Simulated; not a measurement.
# CsH (Fm-3m): converging a phonon calculation, part 2 of 3

Aim: how dense must the meshes and how high the cutoff be for the phonons of CsH (Fm-3m)?

DFT PBEsol, scalar-relativistic, plane waves, PAW.

So far, highest frequency on the path or at a solved wavevector (cm⁻¹): 699 in steps 3, 4 and 6. The relaxed cell has a = 6.252 Å (conventional setting).

The database entry behind the starting cell differs from later determinations by our own check (0.1 to 0.3 % short, probably kX units), so it need not match the best structure at ambient conditions.

### Step 7. Comparing the runs

Times are for 4 threads of Intel Xeon Platinum 8488C (Sapphire Rapids), shared host. Results by setting:

| no. | q mesh | k-mesh | mean frequency (cm⁻¹) | zero-point energy per atom (meV) | lowest frequency on the path (cm⁻¹) | time | memory (GiB) |
| --- | --- | --- | --- | --- | --- | --- | --- |
| 1 | 2×2×2 | 8×8×8 | 281.5 | 52.34 | 0 | 9.7 s | 0.62 |
| 2 | 3×3×3 | 9×9×9 | 281.8 | 52.4 | 0 | 28 s | 0.91 |
| 3 | 6×6×6 | 12×12×12 | 282 | 52.44 | 0 | 6.7 min | 2.4 |

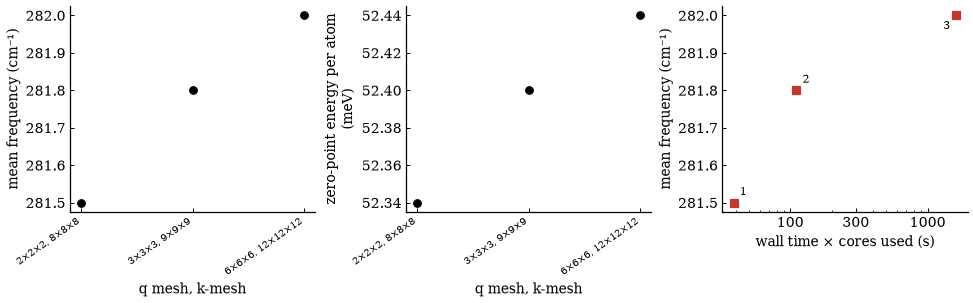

The series as plots; the last panel sets the first result against cost, with the runs numbered as in the table.

The phonon density of states has structure finer than the step of the table below, so its rows give means over 50 cm⁻¹, whole bins alone (the curve runs from 5 to 705 cm⁻¹). Peaks (cm⁻¹: height): 2×2×2, 8×8×8 35.0: 0.114, 465.0: 0.0447; 3×3×3, 9×9×9 35.0: 0.100, 475.0: 0.0376, 685.0: 0.0156; 6×6×6, 12×12×12 35.0: 0.102, 485.0: 0.0376.

The runs together. The phonon density of states by wavenumber; means over each step; values in 1/cm⁻¹/cell:

| wavenumber (cm⁻¹) | 2×2×2, 8×8×8 | 3×3×3, 9×9×9 | 6×6×6, 12×12×12 |
| --- | --- | --- | --- |
| 50 | 0.0571 | 0.0565 | 0.0571 |
| 100 | 0 | 0 | 0 |
| 150 | 0 | 0 | 0 |
| 200 | 0 | 0 | 0 |
| 250 | 0 | 0 | 0 |
| 300 | 0 | 0 | 0 |
| 350 | 0 | 0 | 0 |
| 400 | 6.5e-4 | 0.00182 | 0.00158 |
| 450 | 0.0211 | 0.0211 | 0.0198 |
| 500 | 0.0204 | 0.0186 | 0.0197 |
| 550 | 0.00378 | 0.00317 | 0.00317 |
| 600 | 0.00460 | 0.00432 | 0.00492 |
| 650 | 0.00613 | 0.00599 | 0.00684 |

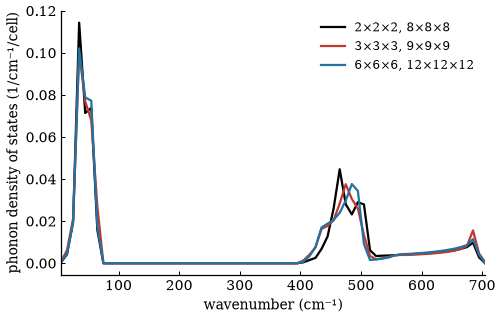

Phonon density of states, plotted against wavenumber.

The runs together, line C_V. Table of C_V by temperature; values in J/mol-atom/K:

| temperature (K) | 2×2×2, 8×8×8 | 3×3×3, 9×9×9 | 6×6×6, 12×12×12 |
| --- | --- | --- | --- |
| 0 | 0 | 0 | 0 |
| 50 | 10.9 | 10.9 | 10.9 |
| 100 | 12.5 | 12.6 | 12.5 |
| 150 | 14.6 | 14.6 | 14.6 |
| 200 | 16.8 | 16.8 | 16.8 |
| 250 | 18.7 | 18.7 | 18.7 |
| 300 | 20.1 | 20.1 | 20.1 |
| 350 | 21.1 | 21.1 | 21.1 |
| 400 | 21.8 | 21.8 | 21.8 |
| 450 | 22.4 | 22.4 | 22.4 |
| 500 | 22.8 | 22.8 | 22.8 |
| 550 | 23.2 | 23.1 | 23.1 |
| 600 | 23.4 | 23.4 | 23.4 |
| 650 | 23.6 | 23.6 | 23.6 |
| 700 | 23.8 | 23.8 | 23.8 |
| 750 | 23.9 | 23.9 | 23.9 |
| 800 | 24.1 | 24.0 | 24.0 |
| 850 | 24.1 | 24.1 | 24.1 |
| 900 | 24.2 | 24.2 | 24.2 |
| 950 | 24.3 | 24.3 | 24.3 |
| 1000 | 24.4 | 24.4 | 24.4 |

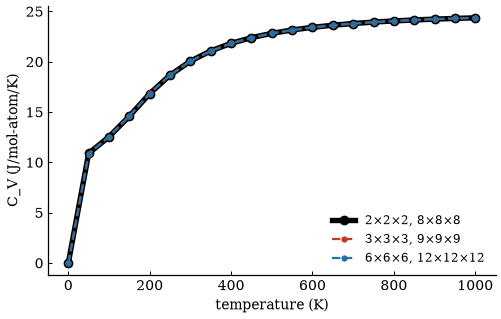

C_V against temperature.

### Step 8. Another k mesh, k-mesh 2×2×2, q mesh 2×2×2

The k mesh is changed to 2×2×2 on a small fixed q mesh, to find the coarsest that serves.

File input.yaml:

```yaml
crystal:
  lattice:
    - [0.0, 3.1261165314, 3.1261165314]
    - [3.1261165314, 0.0, 3.1261165314]
    - [3.1261165314, 3.1261165314, 0.0]
  atoms:
    - { symbol: Cs, position: [0.0, 0.0, 0.0] }
    - { symbol: H, position: [0.5, 0.5, 0.5] }
kpoints:
  mp_grid: { grid: [2, 2, 2] }
hamiltonian:
  xc: pbesol
scf:
  occupations: { method: fixed }
output:
  eigenvalues: true
phonons:
  method: dfpt
  dielectric: true
  rigid_motions: translations
  qmesh: [2, 2, 2]
  temperatures: { t_max: 1000, t_step: 50 }
  qpath:
    path:
      - [[0.0, 0.0, 0.0], [0.5, 0.0, 0.5], [0.625, 0.25, 0.625]]
      - [[0.375, 0.375, 0.75], [0.0, 0.0, 0.0], [0.5, 0.5, 0.5], [0.5, 0.25, 0.75], [0.5, 0.0, 0.5]]
    npoints: 10
```

Command:

```sh
$ dft run input.yaml --threads 4 --pin off --max-ram 7168MiB --backend cpu --events-out ev --progress --plain --runs-dir out
```

Numbers of over 12 decimals in the logs are rounded to 6 here.

What it wrote:

```text
[...]
Crystal: 2 atoms, lattice volume = 61.101 Å³
Basis set: ecut = 420 eV, 1243 PW (Γ), exchange–correlation on 60×60×60 points (8 copies of the dense FFT grid, shifted against one another)
Bands: 9, of which v1, the nominal top of the filled ones, is band 5 counted from 1 (4 counted from 0)
Symmetry: 48 space group operations
k-points: 4 of 8 (irreducible under 8 space group operations)
[...]
SCF iter   1: F=—  HF=-5601.680082 eV  |F-HF|=—  |Δ(HF+E_count)|=         —  Δρ=2.02e-3  dr2=1.58e-3  ethr=1.77e-3  ⟨swp⟩=4.2  Hψ=228  notcnv=0  defer=6
[...]
SCF iter   7: F=-5601.679919 eV  HF=-5601.679919 eV  |F-HF|=9.09e-13  |Δ(HF+E_count)|=  3.37e-11  Δρ=8.76e-8  dr2=5.99e-12  ethr=1.00e-12  ⟨swp⟩=8.8  Hψ=243  notcnv=0
SCF 1 converged in 7 iterations: F = -5601.679919 eV  dr2 = 5.99e-12
[...]
DFPT response loops at Γ: preconditioner auto → none (the input reference at scf.mixing.eps_inf says where Resta's filter doesn't serve); β = 0.50; Broyden in place of MSR1
── the response to a field inside a basis, on 6×6×6 k-points: an SCF that follows is theirs, and a resumed run solves both again ──
Bands: 6, of which v1, the nominal top of the filled ones, is band 5 counted from 1 (4 counted from 0)
k-points: 28 of 216 (irreducible under 12 space group operations)
[...]
Eigensolver: Dense (28 Hₖ)
SCF iter   1: F=—  HF=-5601.802867 eV  |F-HF|=—  |Δ(HF+E_count)|=         —  Δρ=3.20e-3  dr2=8.66e-3  ethr=1.00e-1
[...]
SCF iter   5: F=-5601.800158 eV  HF=-5601.800158 eV  |F-HF|=3.36e-9  |Δ(HF+E_count)|=   1.23e-6  Δρ=1.65e-6  dr2=1.08e-9  ethr=8.55e-9
SCF 1 converged in 5 iterations: F = -5601.800158 eV  dr2 = 1.08e-9
[...]
WARN: field response: ε∞ stands inside a basis, on 6×6×6 points; the force constants stand on the 2×2×2 k-mesh, whose period is 8.86 times the interband length at k = (0.0000, 0.0000, -0.5000), direct gap 1.976 eV, under 14: take them and everything formed from them as unconverged, and compare with a denser kpoints.mp_grid
[...]
SCF converged after 7 iterations
Free energy (F): -5601.679919 eV
[...]
Internal energy: -5601.679919 eV  (E = F + TS)
E sigma→0 (E₀):  -5601.679919 eV
Fermi energy:    3.833837 eV
[...]
--- Band table (eV) ---
[...]
--- Phonons (Γ-DFPT): 2 representative perturbations + reference, on 4 of 8 k-points (Σ response iterations 7) ---
  k mesh reduced under 8 symmetry operations, with k and −k counted as one. Each operation leaves every solved perturbation unchanged. A smaller set is not considered because the run solves the response to a homogeneous field
  ASR residual: 6.048e-5 → 0.000e0 eV/Å²; symmetrization residual: 1.537e-7 eV/Å²
  ASR residual per site (eV/Å²): 4.39e-5 6.05e-5
  Γ frequencies (cm⁻¹): -245.08 -245.08 -245.08 0.00 0.00 0.00
  ε∞ (high-frequency dielectric tensor):
        3.295633     0.000000     0.000000
        0.000000     3.295633    -0.000000
        0.000000    -0.000000     3.295633
  softest optical mode at Γ: -245.08 cm⁻¹; the repairs (sum rule, projections) moved no ω² at Γ by more than (4.07 cm⁻¹)²
  Born effective charges Z* (e; rows j = field, columns β = displacement):
    site 0:
         1.13310   -0.00000   -0.00000
        -0.00000    1.13310    0.00000
         0.00000   -0.00000    1.13310
    site 1:
        -1.13310    0.00000    0.00000
         0.00000   -1.13310   -0.00000
        -0.00000    0.00000   -1.13310
  Z* charge neutrality: 9.414e-4 e pre-enforcement
  solved inside a basis spanned on kpoints, on 6×6×6 k-points, its susceptibility summed on 8×8×8: ε∞ is read to err by 7.6e-3, Z* by 4.6e-2 e (field_mesh: kpoints solves on kpoints); Z* is corrected for what the basis lacks
  optical modes at Γ without the LO–TO term, one row a degenerate level:
      ω (cm⁻¹)  modes    IR ((D/Å)²/amu)
       -245.08      3            88.8264
  optical modes at Γ + LO–TO along q̂ = [1.0000, 0.0000, 0.0000]:
      ω (cm⁻¹)  modes    IR ((D/Å)²/amu)
       -245.08      2            59.2176
        503.54      1            29.6088
  optical modes at Γ + LO–TO along q̂ = [0.0000, 1.0000, 0.0000]:
      ω (cm⁻¹)  modes    IR ((D/Å)²/amu)
       -245.08      2            59.2176
        503.54      1            29.6088
  optical modes at Γ + LO–TO along q̂ = [0.0000, 0.0000, 1.0000]:
      ω (cm⁻¹)  modes    IR ((D/Å)²/amu)
       -245.08      2            59.2176
        503.54      1            29.6088
--- Phonons (arbitrary-q DFPT): 3 irreducible q on the 2×2×2 mesh ---
[...]
interpolated dispersion: 63 rows × 6 modes
[...]
zero-point energy: 0.082333 eV/cell   skipped modes (ω ≤ 0): 139, of them read as no rigid motion or as one in doubt: 136 (5.408e-1 modes/cell left out, lowest -245.08 cm⁻¹)   left out of the sums: 9.02e-2 of the cell's modes: C_V's classical limit lies that fraction below 3 k_B per atom; for a crystal, a wire or a layer, F and S can be off by more, and a phonons.interpolated_qmesh denser along its periods is the remedy for the sampling
```

Run time: 6.7 s. Hardware: 4 threads of Intel Xeon Platinum 8488C (Sapphire Rapids), shared host; peak memory 0.49 GiB.

The run finished; it serves as a test, and its numbers are not taken as the result.

### Step 9. Another k mesh, k-mesh 4×4×4, q mesh 2×2×2

The k mesh is changed to 4×4×4 on a small fixed q mesh, to find the coarsest that serves.

input.yaml, as its differences from that of step 8:

```diff
@@ -9,3 +9,3 @@
 kpoints:
-  mp_grid: { grid: [2, 2, 2] }
+  mp_grid: { grid: [4, 4, 4] }
 hamiltonian:
```

What it wrote:

```text
[...]
Crystal: 2 atoms, lattice volume = 61.101 Å³
Basis set: ecut = 420 eV, 1243 PW (Γ), exchange–correlation on 60×60×60 points (8 copies of the dense FFT grid, shifted against one another)
Bands: 9, of which v1, the nominal top of the filled ones, is band 5 counted from 1 (4 counted from 0)
Symmetry: 48 space group operations
k-points: 13 of 64 (irreducible under 8 space group operations, time reversal used)
[...]
SCF iter   1: F=—  HF=-5601.801806 eV  |F-HF|=—  |Δ(HF+E_count)|=         —  Δρ=4.32e-3  dr2=1.13e-2  ethr=1.77e-3  ⟨swp⟩=4.1  Hψ=743  notcnv=0  defer=23
[...]
SCF iter   7: F=-5601.798206 eV  HF=-5601.798206 eV  |F-HF|=2.73e-12  |Δ(HF+E_count)|=  5.48e-10  Δρ=1.42e-7  dr2=1.28e-11  ethr=1.00e-12  ⟨swp⟩=8.6  Hψ=794  notcnv=0
SCF 1 converged in 7 iterations: F = -5601.798206 eV  dr2 = 1.28e-11
[...]
Bands: 6, of which v1, the nominal top of the filled ones, is band 5 counted from 1 (4 counted from 0)
k-points: 28 of 216 (irreducible under 12 space group operations)
[...]
Eigensolver: Dense (28 Hₖ)
SCF iter   1: F=—  HF=-5601.799632 eV  |F-HF|=—  |Δ(HF+E_count)|=         —  Δρ=1.40e-4  dr2=1.05e-5  ethr=1.00e-1
[...]
SCF iter   3: F=-5601.799633 eV  HF=-5601.799633 eV  |F-HF|=1.39e-7  |Δ(HF+E_count)|=   9.23e-7  Δρ=2.61e-5  dr2=9.17e-8  ethr=8.52e-9
SCF 1 converged in 3 iterations: F = -5601.799633 eV  dr2 = 9.17e-8
[...]
SCF converged after 7 iterations
Free energy (F): -5601.798206 eV
[...]
Internal energy: -5601.798206 eV  (E = F + TS)
E sigma→0 (E₀):  -5601.798206 eV
Fermi energy:    3.716147 eV
[...]
--- Band table (eV; the first three rows and the last of 13) ---
[...]
ASR residual: 1.677e-4 → 0.000e0 eV/Å²; symmetrization residual: 1.336e-7 eV/Å²
  ASR residual per site (eV/Å²): 1.68e-4 8.74e-5
  Γ frequencies (cm⁻¹): 0.00 0.00 0.00 396.00 396.00 396.00
  ε∞ (high-frequency dielectric tensor):
        3.295422     0.000000    -0.000000
        0.000000     3.295422    -0.000000
       -0.000000    -0.000000     3.295422
  ε⁰ (static dielectric tensor: ions relaxed, cell fixed):
        9.883790     0.000000     0.000000
        0.000000     9.883790     0.000000
        0.000000     0.000000     9.883790
  ε⁰ − ε∞ (ionic part):
        6.588368     0.000000     0.000000
        0.000000     6.588368     0.000000
        0.000000     0.000000     6.588368
[...]
Born effective charges Z* (e; rows j = field, columns β = displacement):
    site 0:
         1.13288    0.00000   -0.00000
        -0.00000    1.13288   -0.00000
         0.00000    0.00000    1.13288
    site 1:
        -1.13288   -0.00000    0.00000
         0.00000   -1.13288    0.00000
        -0.00000   -0.00000   -1.13288
  Z* charge neutrality: 6.681e-4 e pre-enforcement
[...]
optical modes at Γ without the LO–TO term, one row a degenerate level:
      ω (cm⁻¹)  modes    IR ((D/Å)²/amu)
        396.00      3            88.7915
  optical modes at Γ + LO–TO along q̂ = [1.0000, 0.0000, 0.0000]:
      ω (cm⁻¹)  modes    IR ((D/Å)²/amu)
        396.00      2            59.1943
        685.80      1            29.5972
  optical modes at Γ + LO–TO along q̂ = [0.0000, 1.0000, 0.0000]:
      ω (cm⁻¹)  modes    IR ((D/Å)²/amu)
        396.00      2            59.1943
        685.80      1            29.5972
  optical modes at Γ + LO–TO along q̂ = [0.0000, 0.0000, 1.0000]:
      ω (cm⁻¹)  modes    IR ((D/Å)²/amu)
        396.00      2            59.1943
        685.80      1            29.5972
--- Phonons (arbitrary-q DFPT): 3 irreducible q on the 2×2×2 mesh ---
[...]
interpolated dispersion: 63 rows × 6 modes
[...]
```

Wall time 7.6 s (4 threads); peak memory 0.52 GiB; 22 s of CPU time.

The run finished; it serves as a test, and its numbers are not taken as the result.

### Step 10. Another k mesh, k-mesh 6×6×6, q mesh 2×2×2

The k mesh is changed to 6×6×6 on a small fixed q mesh, to find the coarsest that serves.

input.yaml, as its differences from that of step 9:

```diff
@@ -9,3 +9,3 @@
 kpoints:
-  mp_grid: { grid: [4, 4, 4] }
+  mp_grid: { grid: [6, 6, 6] }
 hamiltonian:
```

What it wrote:

```text
[...]
Crystal: 2 atoms, lattice volume = 61.101 Å³
Basis set: ecut = 420 eV, 1243 PW (Γ), exchange–correlation on 60×60×60 points (8 copies of the dense FFT grid, shifted against one another)
Bands: 9, of which v1, the nominal top of the filled ones, is band 5 counted from 1 (4 counted from 0)
Symmetry: 48 space group operations
k-points: 30 of 216 (irreducible under 8 space group operations, time reversal used)
[...]
optical modes at Γ + LO–TO along q̂ = [0.0000, 1.0000, 0.0000]:
      ω (cm⁻¹)  modes    IR ((D/Å)²/amu)
        401.88      2            59.1942
        689.22      1            29.5971
  optical modes at Γ + LO–TO along q̂ = [0.0000, 0.0000, 1.0000]:
      ω (cm⁻¹)  modes    IR ((D/Å)²/amu)
        401.88      2            59.1942
        689.22      1            29.5971
--- Phonons (arbitrary-q DFPT): 3 irreducible q on the 2×2×2 mesh ---
[...]
interpolated dispersion: 63 rows × 6 modes
[...]
[key lines of the parts left out:]
SCF converged after 7 iterations
Free energy (F): -5601.799711 eV
Fermi energy:    3.711988 eV
```

It took 11 s on 4 threads; peak memory 0.59 GiB; 34 s of CPU time.

Frequencies (cm⁻¹) solved at each irreducible wavevector; negative means imaginary. Frequencies by wavevector, by row:

| q in reciprocal lattice units | star | mode 1 | mode 2 | mode 3 | mode 4 | mode 5 | mode 6 |
| --- | --- | --- | --- | --- | --- | --- | --- |
| 0 0 0 | 1 | 0 | 0 | 0 | 401.9 | 401.9 | 401.9 |
| 0 0 -0.5 | 4 | 38.4 | 38.4 | 64.5 | 505.7 | 505.7 | 698.9 |
| 0 -0.5 -0.5 | 3 | 33.8 | 33.8 | 61.1 | 427.6 | 427.6 | 488.4 |

The highest optical mode at the zone centre (no LO-TO term) is 401.9 cm⁻¹, -0.2 cm⁻¹ against the base run.

### Step 11. Another k mesh, q mesh 2×2×2

The k mesh is changed to 8×8×8 on a small fixed q mesh, to find the coarsest that serves.

input.yaml, as its differences from that of step 10:

```diff
@@ -9,3 +9,3 @@
 kpoints:
-  mp_grid: { grid: [6, 6, 6] }
+  mp_grid: { grid: [8, 8, 8] }
 hamiltonian:
```

What it wrote:

```text
[...]
Crystal: 2 atoms, lattice volume = 61.101 Å³
Basis set: ecut = 420 eV, 1243 PW (Γ), exchange–correlation on 60×60×60 points (8 copies of the dense FFT grid, shifted against one another)
Bands: 9, of which v1, the nominal top of the filled ones, is band 5 counted from 1 (4 counted from 0)
Symmetry: 48 space group operations
k-points: 59 of 512 (irreducible under 8 space group operations, time reversal used)
[...]
optical modes at Γ + LO–TO along q̂ = [0.0000, 1.0000, 0.0000]:
      ω (cm⁻¹)  modes    IR ((D/Å)²/amu)
        402.09      2            59.2186
        689.41      1            29.6093
  optical modes at Γ + LO–TO along q̂ = [0.0000, 0.0000, 1.0000]:
      ω (cm⁻¹)  modes    IR ((D/Å)²/amu)
        402.09      2            59.2186
        689.41      1            29.6093
--- Phonons (arbitrary-q DFPT): 3 irreducible q on the 2×2×2 mesh ---
[...]
interpolated dispersion: 63 rows × 6 modes
[...]
[key lines of the parts left out:]
SCF converged after 7 iterations
Free energy (F): -5601.799763 eV
Fermi energy:    3.711754 eV
```

Wall time 14 s (4 threads); peak memory 0.62 GiB; 48 s of CPU time.

The highest optical mode at the zone centre (no LO-TO term) is 402.1 cm⁻¹, +0.0 cm⁻¹ against the base run.

### Step 12. Another k mesh, k-mesh 12×12×12, q mesh 2×2×2

The k mesh is changed to 12×12×12 on a small fixed q mesh, to find the coarsest that serves.

input.yaml, as its differences from that of step 11:

```diff
@@ -9,3 +9,3 @@
 kpoints:
-  mp_grid: { grid: [8, 8, 8] }
+  mp_grid: { grid: [12, 12, 12] }
 hamiltonian:
```

What it wrote:

```text
[...]
Crystal: 2 atoms, lattice volume = 61.101 Å³
Basis set: ecut = 420 eV, 1243 PW (Γ), exchange–correlation on 60×60×60 points (8 copies of the dense FFT grid, shifted against one another)
Bands: 9, of which v1, the nominal top of the filled ones, is band 5 counted from 1 (4 counted from 0)
Symmetry: 48 space group operations
k-points: 163 of 1728 (irreducible under 8 space group operations, time reversal used)
[...]
optical modes at Γ + LO–TO along q̂ = [0.0000, 1.0000, 0.0000]:
      ω (cm⁻¹)  modes    IR ((D/Å)²/amu)
        402.10      2            59.2138
        689.39      1            29.6069
  optical modes at Γ + LO–TO along q̂ = [0.0000, 0.0000, 1.0000]:
      ω (cm⁻¹)  modes    IR ((D/Å)²/amu)
        402.10      2            59.2138
        689.39      1            29.6069
--- Phonons (arbitrary-q DFPT): 3 irreducible q on the 2×2×2 mesh ---
[...]
interpolated dispersion: 63 rows × 6 modes
[...]
[key lines of the parts left out:]
SCF converged after 7 iterations
Free energy (F): -5601.799768 eV
Fermi energy:    3.711740 eV
```

It took 36 s on 4 threads; peak memory 1 GiB; 2.1 min of CPU time.

The highest optical mode at the zone centre (no LO-TO term) is 402.1 cm⁻¹, +0.0 cm⁻¹ against the base run.

### Step 13. The series together

Times are for 4 threads of Intel Xeon Platinum 8488C (Sapphire Rapids), shared host. Results by setting:

| no. | k-mesh | lowest mode on the q mesh (acoustic modes at Γ apart) (cm⁻¹) | highest frequency on the path or at a solved wavevector (cm⁻¹) | time | memory (GiB) |
| --- | --- | --- | --- | --- | --- |
| 1 | 6×6×6 | 33.82 | 698.9 | 11 s | 0.59 |
| 2 | 8×8×8 | 33.86 | 698.8 | 14 s | 0.62 |
| 3 | 12×12×12 | 33.86 | 698.8 | 36 s | 1 |

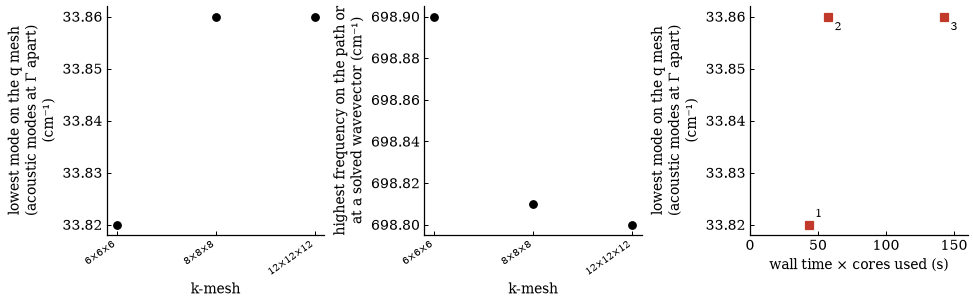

The series as plots; the last panel sets the first result against cost, with the runs numbered as in the table.

The phonon density of states has structure finer than the step of the table below, so its rows give means over 50 cm⁻¹, whole bins alone (the curve runs from 5 to 705 cm⁻¹). Peaks (cm⁻¹: height): 6×6×6 35.0: 0.115, 465.0: 0.0445; 8×8×8 35.0: 0.114, 465.0: 0.0447; 12×12×12 35.0: 0.114, 465.0: 0.0447.

The runs together. Phonon density of states against wavenumber; means over each step; values in 1/cm⁻¹/cell:

| wavenumber (cm⁻¹) | 6×6×6 | 8×8×8 | 12×12×12 |
| --- | --- | --- | --- |
| 50 | 0.0571 | 0.0571 | 0.0571 |
| 100 | 0 | 0 | 0 |
| 150 | 0 | 0 | 0 |
| 200 | 0 | 0 | 0 |
| 250 | 0 | 0 | 0 |
| 300 | 0 | 0 | 0 |
| 350 | 0 | 0 | 0 |
| 400 | 6.5e-4 | 6.5e-4 | 6.5e-4 |
| 450 | 0.0212 | 0.0211 | 0.0211 |
| 500 | 0.0204 | 0.0204 | 0.0204 |
| 550 | 0.00378 | 0.00378 | 0.00378 |
| 600 | 0.00460 | 0.00460 | 0.00460 |
| 650 | 0.00614 | 0.00613 | 0.00613 |

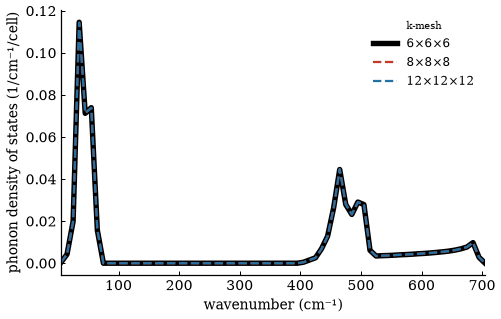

Phonon density of states against wavenumber.

The runs together, line C_V. Table of C_V, 6×6×6 = 8×8×8 = 12×12×12 by temperature:

| temperature (K) | C_V, 6×6×6 = 8×8×8 = 12×12×12 (J/mol-atom/K) |
| --- | --- |
| 0 | 0 |
| 50 | 10.9 |
| 100 | 12.5 |
| 150 | 14.6 |
| 200 | 16.8 |
| 250 | 18.7 |
| 300 | 20.1 |
| 350 | 21.1 |
| 400 | 21.8 |
| 450 | 22.4 |
| 500 | 22.8 |
| 550 | 23.2 |
| 600 | 23.4 |
| 650 | 23.6 |
| 700 | 23.8 |
| 750 | 23.9 |
| 800 | 24.1 |
| 850 | 24.1 |
| 900 | 24.2 |
| 950 | 24.3 |
| 1000 | 24.4 |

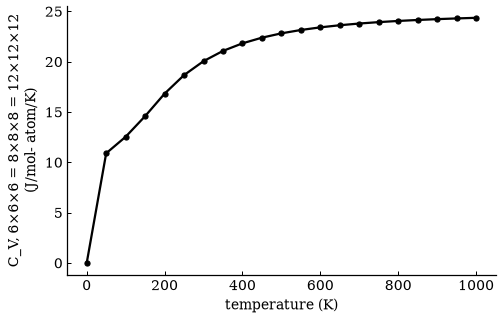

C_V, 6×6×6 = 8×8×8 = 12×12×12, plotted against temperature.

(Continued in part 3 of 3.)

[Logs are printed without paths, hosts, clocks, repeated set-up lines and the standing remarks that a program may print on its own settings, such as how far it seeks lower states.]

[Hosts, paths, dates, database ids (printed as entryN), source tags and the programs' standing remarks are cut or masked in the printed files.]
